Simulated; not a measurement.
# BN: what the fields show

Input file:

```
crystal:
  lattice:
    - [-0.2684996657, 1.7899977716, 1.7899977716]
    - [1.7899977716, -0.2684996657, 1.7899977716]
    - [1.5214981059, 1.5214981059, 0.0]
  atoms:
    - { symbol: B, position: [0.0, 0.0, 0.0] }
    - { symbol: "N", position: [0.75, 0.75, 0.75] }
basis:
  ecutwfc: 520.0
kpoints:
  mp_grid: { grid: [12, 12, 12] }
hamiltonian:
  xc: lda
  pseudopotentials: { kind: paw, paw: { folder: soft_1 } }
scf:
  occupations: { method: gaussian, width: 0.05 }
output:
  forces: true
  stress: true
  eigenvalues: true
  write_density: true
  write_potential: true
  elf: true
  volumetric_format: npy
```

Run with:

```sh
dft run input.yaml --threads 1 --pin off --max-ram 2048MiB --backend cpu --events-out ev --progress --plain --runs-dir out
```

Below, planes, directions and counts refer to the conventional cell (a = 2.15 Å, b = 2.91 Å, c = 3.58 Å, α = 90.00°, β = 90.00°, γ = 90.00°).

Space group Imm2; a structure from a database of computed crystals, not necessarily the ambient phase; changed on purpose from its base cell (engineering shear strain xz -0.3000, normal strain along z +0.0000); not relaxed (largest force 1.4 eV/Å); computed pressure about 46 GPa in this cell; PAW files of the earlier set (soft_1).

Method: DFT LDA, scalar-relativistic, plane waves, PAW.

The density is the valence pseudo-density of a PAW calculation; it isn't the true density close to the nuclei.

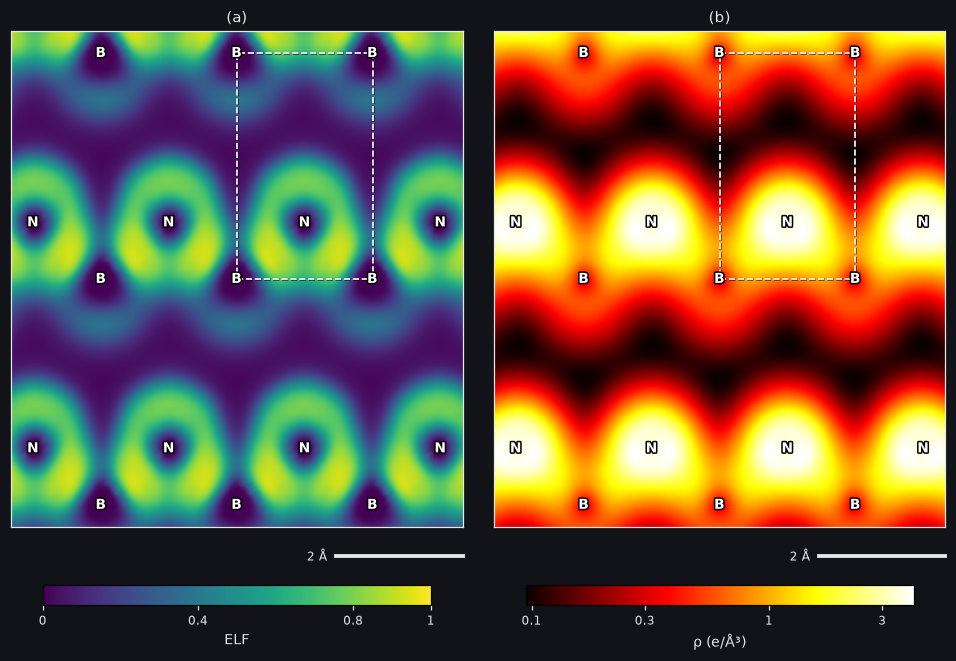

Figure 1. (a) ELF; (b) valence electron density on the (010) plane of the conventional cell.

What do the fields say about this system?

Answer.
- The section cuts through B and N sites.
- B–N (1.40 Å): ρ at the midpoint is about 2 e/Å³; the ELF peaks at about 0.95 between the atoms: a shared but strongly polarised pair.
- Between the atoms the lowest density in this plane is 0.09 e/Å³.

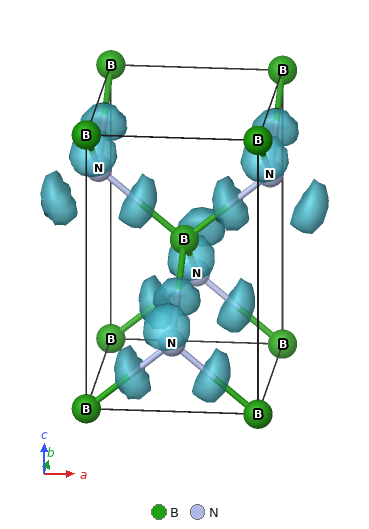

Figure 2. Isosurface of the ELF at 0.85 (cyan), seen at an oblique angle. Core shells and regions of very low density are left out. Sticks mark near contacts.

What do the ELF domains correspond to?

Answer. The surface consists of eight regions between bonded B–N atoms (shared pairs), counted in one cell of 4 atoms. Any copies at cell faces, edges or corners count once.

Does the calculation give a band gap?

Answer. It is gapped, with a Kohn–Sham gap of 0.30 eV on the k-point mesh (the band edges may lie off the mesh, which would make the gap smaller).

Timing: the LDA single point behind this (2 atoms in its input) took 11 s (wall time) on one thread of Arm Neoverse N1, with a peak memory of 0.31 GiB. The host was shared, and the program was a development build.
